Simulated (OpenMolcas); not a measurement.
## Multiconfigurational calculation, with input and output: Ni³⁺

- system: Ni³⁺, among 6 point charges of −2 e at 1.99 Å, octahedron (Oh), whose field is part of the energies.
- method: state-averaged CASSCF, active space 7 electrons in the shell 3d, basis ANO-RCC-VDZP, DKH2 scalar Hamiltonian, spin-orbit coupling by RASSI with atomic mean-field integrals (OpenMolcas)

### The input
```
&GATEWAY
Coord
1

Ni 0.0 0.0 0.0
Basis=ANO-RCC-VDZP
Group=XYZ
NoMove
AngMom=0.0 0.0 0.0
AMFI
XField
3 Angstrom 0
1.990000 0.000000 0.000000 -2.000000
0.000000 1.990000 0.000000 -2.000000
0.000000 0.000000 1.990000 -2.000000
&SEWARD
&RASSCF
FileOrb=start.orb
Symmetry=1
Spin=4
nActEl=7 0 0
Inactive=3 6
Ras2=5 0
CIRoot=10 10 1
SDav=10
CIMx=300
Iter=120 100
PrWF=0.3
OrbListing=Nothing
MaxOrb=0
>>> COPY $Project.JobIph JOB001
&RASSCF
FileOrb=start.orb
Symmetry=1
Spin=2
nActEl=7 0 0
Inactive=3 6
Ras2=5 0
CIRoot=40 40 1
SDav=40
CIMx=300
Iter=120 100
PrWF=0.3
OrbListing=Nothing
MaxOrb=0
>>> COPY $Project.JobIph JOB002
&RASSI
NrOfJobIphs=2 10 40
1 2 3 4 5 6 7 8 9 10
1 2 3 4 5 6 7 8 9 10 11 12 13 14 15 16 17 18 19 20 21 22 23 24 25 26 27
28 29 30 31 32 33 34 35 36 37 38 39 40
IphNames
JOB001
JOB002
EJob
SpinOrbit
DIPRint=1.0
SOCoupling=1000.0
Subsets=2
Property=9
'ANGMOM' 1 'ANGMOM' 2 'ANGMOM' 3 'MLTPL  1' 1 'MLTPL  1' 2 'MLTPL  1' 3
'AMFI' 1 'AMFI' 2 'AMFI' 3
SOProperty=3
'ANGMOM' 1 'ANGMOM' 2 'ANGMOM' 3
```

The file start.orb holds starting orbitals from an earlier step. A driver script formed the levels outside the program, from RASSI's spin-orbit matrix and the active-space energies, averaged over the components of each term or state.

Hardware: 1 CPU thread, shared host.

Run as:
```bash
OMP_NUM_THREADS=1 MOLCAS_MEM=1689 MOLCAS_PROJECT=a pymolcas a.inp > a.log  # once for each step of the input, in one work folder
```

### Output (extracts)
```
--- SEWARD ---
Basis set label: NI.ANO-RCC...5S4P2D1F.

      Electronic valence basis set:
      ------------------
      Associated Effective Charge  28.000000 au
      Associated Actual Charge     28.000000 au
      Nuclear Model: Point charge

      Shell  nPrim  nBasis  Cartesian Spherical Contaminant
         s      21       5        X
         p      15       4        X
         d      10       2                 X
         f       6       1                 X
                  Relativistic Douglas-Kroll-Hess integrals:
                    - DKH order of Hamiltonian: 2
                    - DKH order of Properties : 0
                  Atomic mean-field integrals
--- RASSCF ---
Wave function specifications:
      -----------------------------

      Number of closed shell electrons          18
      Number of electrons in active shells       7
      Max number of holes in RAS1 space          0
      Max nr of electrons in RAS3 space          0
      Number of inactive orbitals                9
      Number of active orbitals                  5
      Number of secondary orbitals              20
      Spin quantum number                      1.5
      State symmetry                             1
Orbital specifications:
      -----------------------

      Symmetry species                           1   2
                                                ag  au
      Frozen orbitals                            0   0
      Inactive orbitals                          3   6
      Active orbitals                            5   0
      RAS1 orbitals                              0   0
      RAS2 orbitals                              5   0
      RAS3 orbitals                              0   0
      Secondary orbitals                         7  13
      Deleted orbitals                           0   0
      Number of basis functions                 15  19
      Number of CSFs                            10
      Number of root(s) required                10
      Iter CI   SX   CI       RASSCF       Energy    max ROT     max BLB   max BLB  Level Ln srch  Step   QN
          iter iter root      energy       change     param      element    value   shift minimum  type update
 Nr of preliminary CI iterations:   1
      Total energies have been shifted. Add                -1000.00 au
        1   1    6    0  -526.10619185    0.00E+00  -1.65E-01*   8  15 1  6.60E-01*  0.00   0.00    SX    NO
        2   1    6    0  -526.41237124   -3.06E-01*  7.02E-02    6  12 2  4.30E-01*  0.36   0.00    SX    NO
        3   1    5    0  -526.47423034   -6.19E-02* -4.50E-02    4  10 2 -1.78E-01*  0.07   0.00    SX    NO
        4   1    5    0  -526.48621467   -1.20E-02*  3.10E-02    6  12 2  1.31E-01*  0.24   0.00    SX    NO
        5   1    5    0  -526.49335600   -7.14E-03*  1.17E-02    6  12 2 -8.56E-02*  0.12   0.61    QN   YES
        6   1    4    0  -526.49834663   -4.99E-03* -2.47E-04    6  12 2 -2.68E-03*  0.17   1.02    QN   YES
        7   1    4    0  -526.49834934   -2.71E-06*  2.24E-05    4  10 2 -1.65E-04*  0.17   1.04    QN   YES
        8   1    3    0  -526.49834936   -1.62E-08*  7.12E-06    4  11 1 -2.08E-05   0.17   1.18    QN   YES
        9   1    3    0  -526.49834936   -5.76E-10   4.36E-07    4  10 2  2.35E-06   0.17   1.04    QN   YES
      Convergence after  9 iterations
       10   1    3    0  -526.49834936   -1.59E-12   4.36E-07    6  12 2  4.07E-07   0.17   1.04    QN   YES
      Natural orbitals and occupation numbers for root  1
      sym 1:   1.942435   1.057565   1.000000   1.942435   1.057565
      Natural orbitals and occupation numbers for root  2
      sym 1:   1.150335   1.849665   1.000000   1.849665   1.150335
      Natural orbitals and occupation numbers for root  3
      sym 1:   1.943908   1.943908   1.000000   1.056092   1.056092
::    RASSCF root number  1 Total energy:  -1526.53691638
::    RASSCF root number  2 Total energy:  -1526.53691638
::    RASSCF root number  3 Total energy:  -1526.53691638
::    RASSCF root number  4 Total energy:  -1526.52415043
::    RASSCF root number  5 Total energy:  -1526.52415043
::    RASSCF root number  6 Total energy:  -1526.52415043
::    RASSCF root number  7 Total energy:  -1526.50847490
::    RASSCF root number  8 Total energy:  -1526.43060608
::    RASSCF root number  9 Total energy:  -1526.43060608
::    RASSCF root number 10 Total energy:  -1526.43060608
--- RASSCF ---
Wave function specifications:
      -----------------------------

      Number of closed shell electrons          18
      Number of electrons in active shells       7
      Max number of holes in RAS1 space          0
      Max nr of electrons in RAS3 space          0
      Number of inactive orbitals                9
      Number of active orbitals                  5
      Number of secondary orbitals              20
      Spin quantum number                      0.5
      State symmetry                             1
Orbital specifications:
      -----------------------

      Symmetry species                           1   2
                                                ag  au
      Frozen orbitals                            0   0
      Inactive orbitals                          3   6
      Active orbitals                            5   0
      RAS1 orbitals                              0   0
      RAS2 orbitals                              5   0
      RAS3 orbitals                              0   0
      Secondary orbitals                         7  13
      Deleted orbitals                           0   0
      Number of basis functions                 15  19
      Number of CSFs                            40
      Number of root(s) required                40
      Iter CI   SX   CI       RASSCF       Energy    max ROT     max BLB   max BLB  Level Ln srch  Step   QN
          iter iter root      energy       change     param      element    value   shift minimum  type update
 Nr of preliminary CI iterations:   1
      Total energies have been shifted. Add                -1000.00 au
        1   1    3    0  -526.35895468    0.00E+00   5.78E-03    6  13 1 -1.83E-02*  0.17   0.00    SX    NO
        2   1    5    0  -526.35922971   -2.75E-04* -2.79E-03    6  12 2 -1.50E-02*  0.15   0.00    SX    NO
        3   1    5    0  -526.35929027   -6.06E-05*  2.18E-03    6  12 2  7.89E-03*  0.16   0.00    SX    NO
        4   1    5    0  -526.35931810   -2.78E-05*  1.48E-03    6  12 2 -5.97E-03*  0.15   0.00    SX    NO
        5   1    5    0  -526.35933138   -1.33E-05* -6.07E-04    6  12 2  4.09E-03*  0.16   0.59    LS   YES
        6   1    3    0  -526.35934415   -1.28E-05*  6.76E-06    6  12 2 -4.11E-05   0.16   1.00    QN   YES
        7   1    3    0  -526.35934415   -1.95E-09  -1.18E-06    6  12 2 -9.50E-06   0.16   1.21    QN   YES
      Convergence after  7 iterations
        8   1    3    0  -526.35934415   -6.53E-11  -1.18E-06    6  13 1  7.55E-08   0.16   1.21    QN   YES
      Natural orbitals and occupation numbers for root  1
      sym 1:   1.750711   1.826909   0.497247   1.791556   1.133577
      Natural orbitals and occupation numbers for root  2
      sym 1:   1.787894   1.752542   1.133577   1.828740   0.497247
      Natural orbitals and occupation numbers for root  3
      sym 1:   1.566832   1.590197   1.331385   1.433401   1.078184
::    RASSCF root number  1 Total energy:  -1526.43919753
::    RASSCF root number  2 Total energy:  -1526.43919753
::    RASSCF root number  3 Total energy:  -1526.43346343
::    RASSCF root number  4 Total energy:  -1526.43346343
::    RASSCF root number  5 Total energy:  -1526.43346343
::    RASSCF root number  6 Total energy:  -1526.43303120
::    RASSCF root number  7 Total energy:  -1526.43303120
::    RASSCF root number  8 Total energy:  -1526.43303120
::    RASSCF root number  9 Total energy:  -1526.42816566
::    RASSCF root number 10 Total energy:  -1526.40363887
::    RASSCF root number 11 Total energy:  -1526.40363887
::    RASSCF root number 12 Total energy:  -1526.40363887
::    RASSCF root number 13 Total energy:  -1526.40050900
::    RASSCF root number 14 Total energy:  -1526.40050900
::    RASSCF root number 15 Total energy:  -1526.40050900
::    RASSCF root number 16 Total energy:  -1526.39844117
::    RASSCF root number 17 Total energy:  -1526.39844117
::    RASSCF root number 18 Total energy:  -1526.39844117
::    RASSCF root number 19 Total energy:  -1526.39607331
::    RASSCF root number 20 Total energy:  -1526.39607331
::    RASSCF root number 21 Total energy:  -1526.38775430
::    RASSCF root number 22 Total energy:  -1526.38775430
::    RASSCF root number 23 Total energy:  -1526.38775430
::    RASSCF root number 24 Total energy:  -1526.38536683
::    RASSCF root number 25 Total energy:  -1526.38536683
::    RASSCF root number 26 Total energy:  -1526.38259367
::    RASSCF root number 27 Total energy:  -1526.38259367
::    RASSCF root number 28 Total energy:  -1526.38259367
::    RASSCF root number 29 Total energy:  -1526.30296199
::    RASSCF root number 30 Total energy:  -1526.30296199
--- RASSI ---
SPIN-FREE ENERGIES:
  (Shifted by EMIN (a.u.) =      -1526.5369163837)

 SF State       Relative EMIN(au)   Rel lowest level(eV)    D:o, cm**(-1)      L_eff

     1             0.0000000000        0.0000000000              0.0000         3.0
     2             0.0000000000        0.0000000000              0.0000         3.0
     3             0.0000000000        0.0000000000              0.0000         3.0
     4             0.0127659562        0.3473793662           2801.8035         3.0
     5             0.0127659562        0.3473793662           2801.8035         3.0
     6             0.0127659562        0.3473793662           2801.8035         3.0
     7             0.0284414870        0.7739322882           6242.1849         3.0
    11             0.0977188519        2.6590654239          21446.8090         4.0
    12             0.0977188519        2.6590654239          21446.8090         4.0
    13             0.1034529548        2.8150983118          22705.2991         4.0
    14             0.1034529548        2.8150983118          22705.2991         4.0
    15             0.1034529548        2.8150983118          22705.2991         4.0
    16             0.1038851847        2.8268598864          22800.1626         4.1
    17             0.1038851847        2.8268598864          22800.1626         4.1
    18             0.1038851847        2.8268598864          22800.1626         4.1
    10             0.1063102991        2.8928506103          23332.4137         1.0
     8             0.1063102991        2.8928506103          23332.4137         1.0
     9             0.1063102991        2.8928506103          23332.4137         1.0
    19             0.1087507242        2.9592579610          23868.0251         4.0
    20             0.1332775170        3.6266659926          29251.0339         2.8
    21             0.1332775170        3.6266659926          29251.0339         2.8
    22             0.1332775170        3.6266659926          29251.0339         2.8
    23             0.1364073790        3.7118338760          29937.9592         4.9
    24             0.1364073790        3.7118338760          29937.9592         4.9
    25             0.1364073790        3.7118338760          29937.9592         4.9
    26             0.1384752135        3.7681025202          30391.7964         4.7
    27             0.1384752135        3.7681025202          30391.7964         4.7
    28             0.1384752135        3.7681025202          30391.7964         4.7
    29             0.1408430719        3.8325352290          30911.4813         4.9
    30             0.1408430719        3.8325352290          30911.4813         4.9
    31             0.1491620873        4.0589071694          32737.2941         4.1
    32             0.1491620873        4.0589071694          32737.2941         4.1
    33             0.1491620873        4.0589071694          32737.2941         4.1
    34             0.1515495562        4.1238735087          33261.2830         2.2
    35             0.1515495562        4.1238735087          33261.2830         2.2
    36             0.1543227135        4.1993349647          33869.9207         2.6
    37             0.1543227135        4.1993349647          33869.9207         2.6
    38             0.1543227135        4.1993349647          33869.9207         2.6
    39             0.2339543957        6.3662234251          51347.0547         3.0
    40             0.2339543957        6.3662234251          51347.0547         3.0
Eigenvalues of complex Hamiltonian:
   -----------------------------------
  (Shifted by EMIN (a.u.) =      -1526.5369163837)

 SO State       Relative EMIN(au)   Rel lowest level(eV)    D:o, cm**(-1)     J-value

     1            -0.0048917680        0.0000000000              0.0000         3.5
     2            -0.0048917680        0.0000000000              0.0000         3.5
     3            -0.0029147798        0.0537965898            433.8988         3.3
     4            -0.0029147798        0.0537965898            433.8988         3.4
     5            -0.0029147798        0.0537965898            433.8988         3.3
     6            -0.0029147798        0.0537965898            433.8988         3.4
     7             0.0004798120        0.1461681393           1178.9255         3.0
     8             0.0004798120        0.1461681393           1178.9255         2.8
     9             0.0004798120        0.1461681393           1178.9255         2.8
    10             0.0004798120        0.1461681393           1178.9255         3.1
    11             0.0021773368        0.1923601411           1551.4892         2.4
    12             0.0021773368        0.1923601411           1551.4892         2.4
    13             0.0120099958        0.4599204235           3709.5084         2.9
    14             0.0120099958        0.4599204235           3709.5084         2.9
    15             0.0124057370        0.4706890914           3796.3635         2.9
    16             0.0124057370        0.4706890914           3796.3635         2.7
    17             0.0124057370        0.4706890914           3796.3635         2.7
    18             0.0124057370        0.4706890914           3796.3635         3.0
    19             0.0137231339        0.5065372871           4085.4987         2.2
    20             0.0137231339        0.5065372871           4085.4987         2.3
    21             0.0137231339        0.5065372871           4085.4987         2.2
    22             0.0137231339        0.5065372871           4085.4987         2.3
    23             0.0143944171        0.5248038339           4232.8284         2.4
    24             0.0143944171        0.5248038339           4232.8284         2.4
    25             0.0294933845        0.9356676670           7546.6687         2.3
    26             0.0294933845        0.9356676670           7546.6687         2.3
    27             0.0294933845        0.9356676670           7546.6687         2.3
    28             0.0294933845        0.9356676670           7546.6687         2.3
    29             0.0962530544        2.7522908313          22198.7226         3.2
    30             0.0962530544        2.7522908313          22198.7226         3.2
    31             0.0962530544        2.7522908313          22198.7226         3.7
    32             0.0962530544        2.7522908313          22198.7226         3.7
    33             0.1007846148        2.8756008695          23193.2852         3.8
    34             0.1007846148        2.8756008695          23193.2852         3.8
    35             0.1007846148        2.8756008695          23193.2852         3.4
    36             0.1007846148        2.8756008695          23193.2852         3.4
    37             0.1042099843        2.9688099228          23945.0669         2.0
    38             0.1042099843        2.9688099228          23945.0669         2.0
    39             0.1043584044        2.9728486409          23977.6413         1.4
    40             0.1043584044        2.9728486409          23977.6413         2.5
    41             0.1043584044        2.9728486409          23977.6413         1.4
Weights of the five most important spin-orbit-free states for each spin-orbit state.

 SO State  Total energy (au)           Spin-free states, spin, and weights
 -------------------------------------------------------------------------------------------------------
    1        -0.004892       2 1.5  0.3275    3 1.5  0.3275    1 1.5  0.3275    5 1.5  0.0050    6 1.5  0.0050
    2        -0.004892       3 1.5  0.3275    2 1.5  0.3275    1 1.5  0.3275    6 1.5  0.0050    4 1.5  0.0050
    3        -0.002915       3 1.5  0.5421    2 1.5  0.2941    1 1.5  0.0963    6 1.5  0.0220    5 1.5  0.0217
    4        -0.002915       1 1.5  0.5314    2 1.5  0.3215    3 1.5  0.0796    4 1.5  0.0218    5 1.5  0.0217
    5        -0.002915       3 1.5  0.5501    2 1.5  0.2829    1 1.5  0.0994    6 1.5  0.0222    5 1.5  0.0215
    6        -0.002915       1 1.5  0.5162    2 1.5  0.3448    3 1.5  0.0715    4 1.5  0.0220    5 1.5  0.0219
    7         0.000480       3 1.5  0.3593    1 1.5  0.2984    2 1.5  0.2069    4 1.5  0.0703    5 1.5  0.0487
    8         0.000480       2 1.5  0.3736    1 1.5  0.2767    3 1.5  0.2144    6 1.5  0.0770    5 1.5  0.0311
    9         0.000480       2 1.5  0.3884    1 1.5  0.2649    3 1.5  0.2113    6 1.5  0.0735    5 1.5  0.0393
   10         0.000480       3 1.5  0.3679    1 1.5  0.3128    2 1.5  0.1839    4 1.5  0.0634    5 1.5  0.0553
   11         0.002177       3 1.5  0.3244    1 1.5  0.3244    2 1.5  0.3244    5 1.5  0.0086    6 1.5  0.0086
   12         0.002177       2 1.5  0.3244    1 1.5  0.3244    3 1.5  0.3244    4 1.5  0.0086    6 1.5  0.0086
```

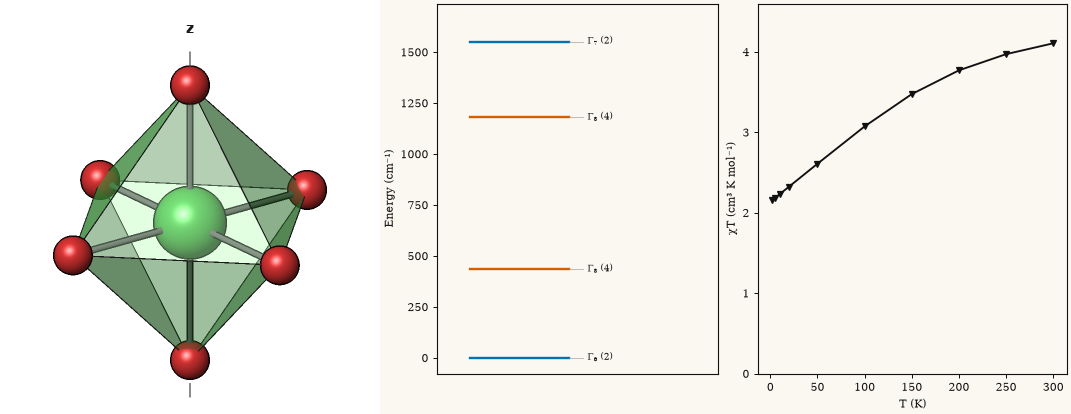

Fig. 1: Ni³⁺ (3d⁷) among 6 point charges of −2 e at 1.99 Å, arranged as: octahedron (Oh), with its levels and susceptibility. Labels give the representation in O, Td, D4 or D3 as the site allows (double group for half-integer spin) where it could be assigned and, in brackets, the degeneracy; spin-free states, where drawn, share the zero of the spin-orbit levels. Powder susceptibility by Van Vleck's formula. The ground level is Γ₆, a Kramers doublet, 100 % from states of spin multiplicity 4. Its principal g values are 4.77, 4.77 and 4.77, isotropic. The next level lies at 434 cm⁻¹ (Γ₈). χT is 2.16 cm³ K mol⁻¹ at 2 K and 4.11 at 300 K, an effective moment of 5.73 μB.

### Key numbers

```tsv
quantity	value
outcome	converged
energy of the lowest spin-free term	−1526.53692 hartree
energy of the lowest spin-orbit level	−1526.54181 hartree
largest spread among components of a term	0.0 cm⁻¹
wall time	8.9 s
```

### Notes

Without dynamic correlation the splittings between terms come out too large, often by 20 to 50 %. Limits: point charges lack covalency, field too small at true ligand charges; small active space favours high spin, ground spin may be wrong.
